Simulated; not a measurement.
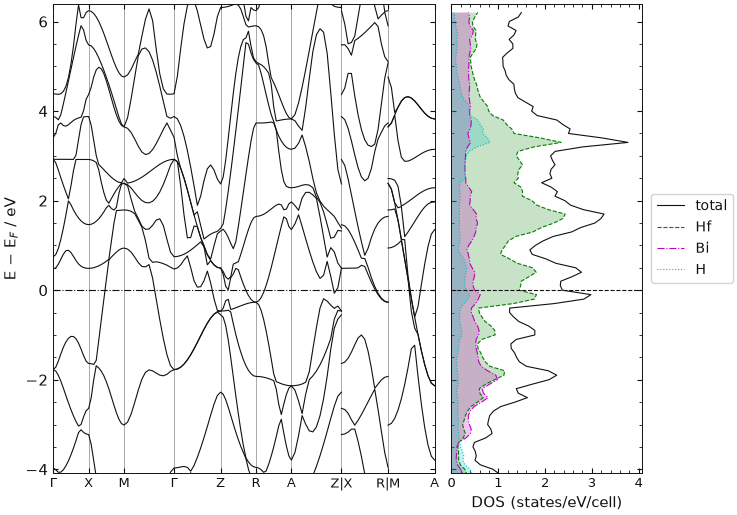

Band structure and density of states. Energies are counted from the Fermi level. The partial curves are projected on Löwdin-orthogonalised atomic shells.

Q: Which Bravais lattice do the labels of the path belong to?

A: A primitive tetragonal lattice: the path Γ–X–M–Γ–Z–R–A–Z|X–R|M–A runs through the special points of its Brillouin zone.

System: HfBiH$_{2}$, space group P4/mmm (No. 123), 4 atoms in the cell.

```cif
data_structure
_symmetry_space_group_name_H-M 'P 1'
_symmetry_Int_Tables_number 1
_cell_length_a 4.2464
_cell_length_b 4.2464
_cell_length_c 3.2246
_cell_angle_alpha 90.000
_cell_angle_beta 90.000
_cell_angle_gamma 90.000
_cell_volume 58.15
loop_
_atom_site_label
_atom_site_type_symbol
_atom_site_fract_x
_atom_site_fract_y
_atom_site_fract_z
_atom_site_occupancy
Hf1 Hf 0.00000 0.00000 0.00000 1
Bi1 Bi 0.50000 0.50000 0.00000 1
H1 H 0.00000 0.50000 0.50000 1
H2 H 0.50000 0.00000 0.50000 1
```

DFT PBE, scalar-relativistic, plane waves, PAW, no spin polarisation, 12×12×14 k mesh, 420 eV cutoff.

Q: Metal, semiconductor or insulator?

A: A metal: 3 bands cross the Fermi level along this path.

Q: On which lines of the path do bands cross the Fermi level?

A: Bands cross the Fermi level on X–M, M–Γ, Γ–Z, Z–R, R–A, A–Z, X–R and M–A, and not on Γ–X.

Q: What is the density of states at the Fermi level?

A: The density of states at the Fermi level is about 2.6 per eV and cell (mean within 0.25 eV), or 0.64 per atom.

Q: Which levels at Z lie nearest to the Fermi level?

A: At Z the nearest levels lie 0.47 eV below and 0.49 eV above the Fermi level.

The structure is an invented one, so it need not be a known or stable phase. Spin-orbit coupling is left out, which matters for Bi and Hf.

Cost: the PBE single point behind this (4 atoms in its input) took 70 s of wall time on one thread of Arm Neoverse V1, with a peak memory of 0.65 GiB. The command was `dft run input.yaml --threads 1 --pin off --max-ram 2560MiB --backend cpu --events-out ev --progress --plain --runs-dir out`. The host was shared, so the time is rough. The program was a development build.
